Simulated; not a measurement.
# C3H6S2: one molecule under many settings

Aim: run C3H6S2 under a spread of inputs, and see what each costs and gives.

Computed with an electronic-structure code, Gaussian basis. Level: the settings change from run to run.

## 1. The relaxed structure

The structure was relaxed beforehand with PBE0-D4 in a triple-zeta def2 set.

SMILES `C1CSCS1`, 11 atoms, charge 0, spin multiplicity 1.

Atoms are counted from 1 here; the program's logs count them from 0.

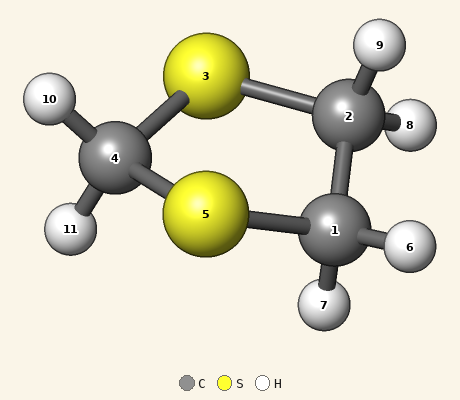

The structure; carbon grey, sulfur yellow, hydrogen white; atoms are numbered from 1 in the order of the file.

## 2. B2GP-PLYP/aug-cc-pVTZ

Options: multiplicity 3, a grid of angular degree 11.

Input file in.yaml:

```yaml
crystal:
  periodic: [false, false, false]
  atoms:
    - {symbol: C, position_ang: [-0.885390, 0.667058, 0.339314]}
    - {symbol: C, position_ang: [-0.052673, -0.244508, 1.213943]}
    - {symbol: S, position_ang: [0.853255, -1.391283, 0.141713]}
    - {symbol: C, position_ang: [0.835375, -0.363809, -1.362558]}
    - {symbol: S, position_ang: [0.191951, 1.268964, -0.972181]}
    - {symbol: H, position_ang: [-1.248107, 1.536842, 0.891650]}
    - {symbol: H, position_ang: [-1.740489, 0.135587, -0.084421]}
    - {symbol: H, position_ang: [-0.680194, -0.845023, 1.876991]}
    - {symbol: H, position_ang: [0.650130, 0.334424, 1.814517]}
    - {symbol: H, position_ang: [1.851351, -0.242115, -1.738780]}
    - {symbol: H, position_ang: [0.224802, -0.856137, -2.120177]}
basis:
  gaussian: {orbitals: aug-cc-pVTZ, final_grid: {core_spheres: 5, valence_spheres: 4, degree: 11}}
magnetization: {spin_polarized: true, initial_magnetization: 2}
hamiltonian: {xc: {name: B2GP-PLYP}}
output: {forces: true}
```

Launch:

```
$ dft run in.yaml --threads 4 --pin off --events-out ev --progress --plain --max-ram 10444MiB
```

Log, cut to the lines that bear on the results:

```text
Functional definition: B2GP-PLYP
  name "B2GP-PLYP"
  cite "Karton, Tarnopolsky, Lamère, Schatz & Martin, J. Phys. Chem. A 112, 12868 (2008) doi:10.1021/jp801805p"
  cite "Becke, Phys. Rev. A 38, 3098 (1988) doi:10.1103/PhysRevA.38.3098"
  cite "Lee, Yang & Parr, Phys. Rev. B 37, 785 (1988) doi:10.1103/PhysRevB.37.785"
[...]
2112 factors; integrals over basis functions are off by at most 9.0e-4 eV
[...]
mean field -24854.30644268 eV, -913.3789149146 hartree, gradient 9.4e-6 eV, S^2 2.014972; 4 other end points of the search recorded, 0 dependent functions left out
13 core orbitals not correlated: weight in the atoms' cores, before any rotation towards them, 1.000 or more for the frozen orbitals, at most 0.000 for the correlated occupied ones
reference -24854.30658824 eV, -913.3789202638 hartree; 16, 14 occupied and 347, 349 virtual orbitals, 2112 factors
second order -27.60929235 eV of doubles, -0.00000000 eV of singles
[...]
Total energy: -24864.24593349 eV, -913.7441844645 hartree
Atom 0 at    -0.885390     0.667058     0.339314 Å, force    -0.391993     0.110339     0.681468 eV/Å
Atom 1 at    -0.052673    -0.244508     1.213943 Å, force    -1.579792     1.628431     0.076947 eV/Å
Atom 2 at     0.853255    -1.391283     0.141713 Å, force     1.699880    -3.759597     0.598028 eV/Å
Atom 3 at     0.835375    -0.363809    -1.362558 Å, force    -0.435533     1.651830    -0.586721 eV/Å
Atom 4 at     0.191951     1.268964    -0.972181 Å, force     0.044905     1.576445    -0.738396 eV/Å
Atom 5 at    -1.248107     1.536842     0.891650 Å, force     0.000486    -0.154476    -0.272723 eV/Å
Atom 6 at    -1.740489     0.135587    -0.084421 Å, force     0.028128     0.031046     0.078744 eV/Å
Atom 7 at    -0.680194    -0.845023     1.876991 Å, force     0.447468    -0.208372    -0.194801 eV/Å
Atom 8 at     0.650130     0.334424     1.814517 Å, force     0.238770    -0.105924    -0.028659 eV/Å
Atom 9 at     1.851351    -0.242115    -1.738780 Å, force    -0.076617    -0.399924     0.256868 eV/Å
Atom 10 at     0.224802    -0.856137    -2.120177 Å, force     0.024299    -0.369800     0.129245 eV/Å
Dipole moment:    -0.213559    -0.070531     0.220640 e Å
```

Run time: 87 s. Hardware: 4 threads of Arm Neoverse V1, shared host; peak memory 2.4 GiB.

Largest force 4.169 eV/Å, dipole 1.51 D, ⟨S²⟩ 2.015.

## 3. wPBEh/aug-pcseg-2

in.yaml: that of step 2 with these lines changed.

```diff
@@ -15,5 +15,4 @@
 basis:
-  gaussian: {orbitals: aug-cc-pVTZ, final_grid: {core_spheres: 5, valence_spheres: 4, degree: 11}}
-magnetization: {spin_polarized: true, initial_magnetization: 2}
-hamiltonian: {xc: {name: B2GP-PLYP}}
+  gaussian: {orbitals: aug-pcseg-2}
+hamiltonian: {xc: {name: wPBEh}}
 output: {forces: true}
```

The command is unchanged.

Log, cut to the lines that bear on the results:

```text
Functional definition: wPBEh
  name "wPBEh"
  cite "Heyd, Scuseria & Ernzerhof, J. Chem. Phys. 118, 8207 (2003) doi:10.1063/1.1564060"
  cite "Krukau, Vydrov, Izmaylov & Scuseria, J. Chem. Phys. 125, 224106 (2006) doi:10.1063/1.2404663"
  cite "Heyd & Scuseria, J. Chem. Phys. 120, 7274 (2004) doi:10.1063/1.1668634"
  cite "Ernzerhof & Perdew, J. Chem. Phys. 109, 3313 (1998) doi:10.1063/1.476928"
  cite "Perdew, Burke & Ernzerhof, Phys. Rev. Lett. 77, 3865 (1996) doi:10.1103/PhysRevLett.77.3865"
  parent pbe
[...]
1640 factors; their error is unknown
180 factors; integrals over basis functions are off by at most 1.2e-6 eV
[...]
mean field -24871.78358563 eV, -914.0211880713 hartree, gradient 5.6e-5 eV, S^2 0.000000; 0 other end points of the search recorded, 0 dependent functions left out
[...]
Atom 1 at    -0.052673    -0.244508     1.213943 Å, force    -0.032106     0.028887     0.091965 eV/Å
Atom 2 at     0.853255    -1.391283     0.141713 Å, force     0.036852    -0.074840     0.013058 eV/Å
Atom 3 at     0.835375    -0.363809    -1.362558 Å, force     0.045667    -0.030972    -0.109367 eV/Å
Atom 4 at     0.191951     1.268964    -0.972181 Å, force     0.006772     0.072311    -0.039777 eV/Å
Atom 5 at    -1.248107     1.536842     0.891650 Å, force     0.009934    -0.033299    -0.022705 eV/Å
Atom 6 at    -1.740489     0.135587    -0.084421 Å, force     0.029121     0.025245     0.017428 eV/Å
Atom 7 at    -0.680194    -0.845023     1.876991 Å, force     0.027153     0.023241    -0.022678 eV/Å
Atom 8 at     0.650130     0.334424     1.814517 Å, force    -0.029153    -0.027605    -0.018413 eV/Å
Atom 9 at     1.851351    -0.242115    -1.738780 Å, force    -0.042449    -0.008658     0.010635 eV/Å
Atom 10 at     0.224802    -0.856137    -2.120177 Å, force     0.027551     0.019024     0.029394 eV/Å
Dipole moment:    -0.225475     0.046584     0.119385 e Å
```

Run time: 13 s. Hardware: 4 threads of Arm Neoverse V1, shared host; peak memory 1.8 GiB.

Largest force 0.122 eV/Å, dipole 1.25 D.

## 4. HSE06/def2-TZVPD

in.yaml: that of step 3 with these lines changed.

```diff
@@ -15,4 +15,3 @@
 basis:
-  gaussian: {orbitals: aug-pcseg-2}
-hamiltonian: {xc: {name: wPBEh}}
-output: {forces: true}
+  gaussian: {orbitals: def2-TZVPD}
+hamiltonian: {xc: {name: HSE06}}
```

Same command.

Log, cut to the lines that bear on the results:

```text
Functional definition: HSE06
  name "HSE06"
  cite "Heyd, Scuseria & Ernzerhof, J. Chem. Phys. 118, 8207 (2003) doi:10.1063/1.1564060"
  cite "Krukau, Vydrov, Izmaylov & Scuseria, J. Chem. Phys. 125, 224106 (2006) doi:10.1063/1.2404663"
  cite "Heyd & Scuseria, J. Chem. Phys. 120, 7274 (2004) doi:10.1063/1.1668634"
  cite "Ernzerhof & Perdew, J. Chem. Phys. 109, 3313 (1998) doi:10.1063/1.476928"
  cite "Perdew, Burke & Ernzerhof, Phys. Rev. Lett. 77, 3865 (1996) doi:10.1103/PhysRevLett.77.3865"
  parent pbe
[...]
  # The whole range is PBE's own exchange, as in plane waves. The composition of these papers is wPBEh.
[...]
1458 factors; their error is unknown
183 factors; integrals over basis functions are off by at most 8.9e-7 eV
[...]
mean field -24869.58998289 eV, -913.9405746578 hartree, gradient 5.5e-5 eV, S^2 0.000000; 0 other end points of the search recorded, 0 dependent functions left out
reference -24869.59004886 eV, -913.9405770819 hartree; 28, 28 occupied and 229, 229 virtual orbitals, 1458 factors
Total energy: -24869.59004886 eV, -913.9405770819 hartree
```

Run time: 4 s. Hardware: 4 threads of Arm Neoverse V1, shared host; peak memory 0.64 GiB.

## 5. r2SCAN/x2c-TZVPPall

This run has multiplicity 3, atoms shaken by 0.15 Å, finite nuclei.

Input file in.yaml:

```yaml
crystal:
  periodic: [false, false, false]
  atoms:
    - {symbol: C, position_ang: [-0.930024, 0.402862, 0.371022]}
    - {symbol: C, position_ang: [-0.145529, -0.485316, 1.152144]}
    - {symbol: S, position_ang: [0.725229, -1.540540, 0.357265]}
    - {symbol: C, position_ang: [1.131970, 0.076389, -1.299129]}
    - {symbol: S, position_ang: [0.105496, 1.237331, -1.151238]}
    - {symbol: H, position_ang: [-1.304148, 1.563638, 0.653531]}
    - {symbol: H, position_ang: [-1.610262, 0.129532, -0.268290]}
    - {symbol: H, position_ang: [-0.692039, -0.874075, 1.699204]}
    - {symbol: H, position_ang: [0.828690, 0.306023, 1.746669]}
    - {symbol: H, position_ang: [1.793217, 0.073722, -1.595133]}
    - {symbol: H, position_ang: [0.269696, -0.662885, -2.036424]}
basis:
  gaussian: {orbitals: x2c-TZVPPall, nuclear_model: gaussian}
magnetization: {spin_polarized: true, initial_magnetization: 2}
hamiltonian: {xc: {name: r2SCAN}}
```

Launched as before.

Log, cut to the lines that bear on the results:

```text
Functional definition: r2SCAN
  name "r2SCAN"
  cite "Furness, Kaplan, Ning, Perdew & Sun, J. Phys. Chem. Lett. 11, 8208 (2020) doi:10.1021/acs.jpclett.0c02405"
  cite "Furness, Kaplan, Ning, Perdew & Sun, J. Phys. Chem. Lett. 11, 9248 (2020) doi:10.1021/acs.jpclett.0c03077"
  parent r2scan
[...]
1478 factors; their error is unknown
[...]
mean field -24924.70995292 eV, -915.9661961947 hartree, gradient 6.9e-5 eV, S^2 2.012797; 1 other end points of the search recorded, 0 dependent functions left out
reference -24924.70996564 eV, -915.9661966621 hartree; 29, 27 occupied and 232, 234 virtual orbitals, 1478 factors
Total energy: -24924.70996564 eV, -915.9661966621 hartree
Relativity: scalar
```

It took 14 s on 4 threads of Arm Neoverse V1, shared host.

⟨S²⟩ 2.013.

## 6. B2PLYP/def2-TZVPD

Set apart from the defaults: multiplicity 3, coordinates scaled by 0.92, the search for lower states set to off.

Input file in.yaml:

```yaml
crystal:
  periodic: [false, false, false]
  atoms:
    - {symbol: C, position_ang: [-0.814559, 0.613693, 0.312169]}
    - {symbol: C, position_ang: [-0.048459, -0.224948, 1.116827]}
    - {symbol: S, position_ang: [0.784994, -1.279980, 0.130376]}
    - {symbol: C, position_ang: [0.768545, -0.334704, -1.253554]}
    - {symbol: S, position_ang: [0.176595, 1.167447, -0.894407]}
    - {symbol: H, position_ang: [-1.148258, 1.413895, 0.820318]}
    - {symbol: H, position_ang: [-1.601250, 0.124740, -0.077667]}
    - {symbol: H, position_ang: [-0.625779, -0.777421, 1.726832]}
    - {symbol: H, position_ang: [0.598119, 0.307670, 1.669355]}
    - {symbol: H, position_ang: [1.703243, -0.222746, -1.599678]}
    - {symbol: H, position_ang: [0.206818, -0.787646, -1.950563]}
basis:
  gaussian: {orbitals: def2-TZVPD}
magnetization: {spin_polarized: true, initial_magnetization: 2}
hamiltonian: {xc: {name: B2PLYP}}
scf: {lower_state_search: off}
output: {forces: true}
```

Same command.

Log, cut to the lines that bear on the results:

```text
Functional definition: B2PLYP
  name "B2PLYP"
  cite "Grimme, J. Chem. Phys. 124, 034108 (2006) doi:10.1063/1.2148954"
  cite "Becke, Phys. Rev. A 38, 3098 (1988) doi:10.1103/PhysRevA.38.3098"
  cite "Lee, Yang & Parr, Phys. Rev. B 37, 785 (1988) doi:10.1103/PhysRevB.37.785"
[...]
1703 factors; integrals over basis functions are off by at most 8.6e-4 eV
[...]
mean field -24856.32654371 eV, -913.4531522581 hartree, gradient 8.1e-6 eV, S^2 2.009648; 0 other end points of the search recorded, 0 dependent functions left out
13 core orbitals not correlated: weight in the atoms' cores, before any rotation towards them, 1.000 or more for the frozen orbitals, at most 0.000 for the correlated occupied ones
reference -24856.32671593 eV, -913.4531585869 hartree; 16, 14 occupied and 228, 230 virtual orbitals, 1703 factors
second order -27.81703631 eV of doubles, -0.00000000 eV of singles
[...]
Atom 2 at     0.784994    -1.279980     0.130376 Å, force     3.466500    -8.014723     1.037618 eV/Å
Atom 3 at     0.768545    -0.334704    -1.253554 Å, force     0.004017     0.898876     0.151564 eV/Å
Atom 4 at     0.176595     1.167447    -0.894407 Å, force     0.860483     7.412998    -3.161995 eV/Å
Atom 5 at    -1.148258     1.413895     0.820318 Å, force    -1.500760     2.813716     1.697830 eV/Å
Atom 6 at    -1.601250     0.124740    -0.077667 Å, force    -3.200039    -1.792016    -1.361731 eV/Å
Atom 7 at    -0.625779    -0.777421     1.726832 Å, force    -1.578962    -2.208096     2.401879 eV/Å
Atom 8 at     0.598119     0.307670     1.669355 Å, force     2.819812     1.928118     2.369631 eV/Å
Atom 9 at     1.703243    -0.222746    -1.599678 Å, force     3.510346    -0.141954    -1.262696 eV/Å
Atom 10 at     0.206818    -0.787646    -1.950563 Å, force    -2.053243    -2.278109    -2.736052 eV/Å
Dipole moment:    -0.264310     0.097023     0.042682 e Å
Checks for a lower state left out: starts, cluster_reference, orbital_swaps, neighbouring_geometries, increment
```

It took 49 s on 4 threads of Arm Neoverse V1, shared host; peak memory 1.4 GiB.

Largest force 8.794 eV/Å, dipole 1.37 D, ⟨S²⟩ 2.010.

(Continued in part 2 of 2.)
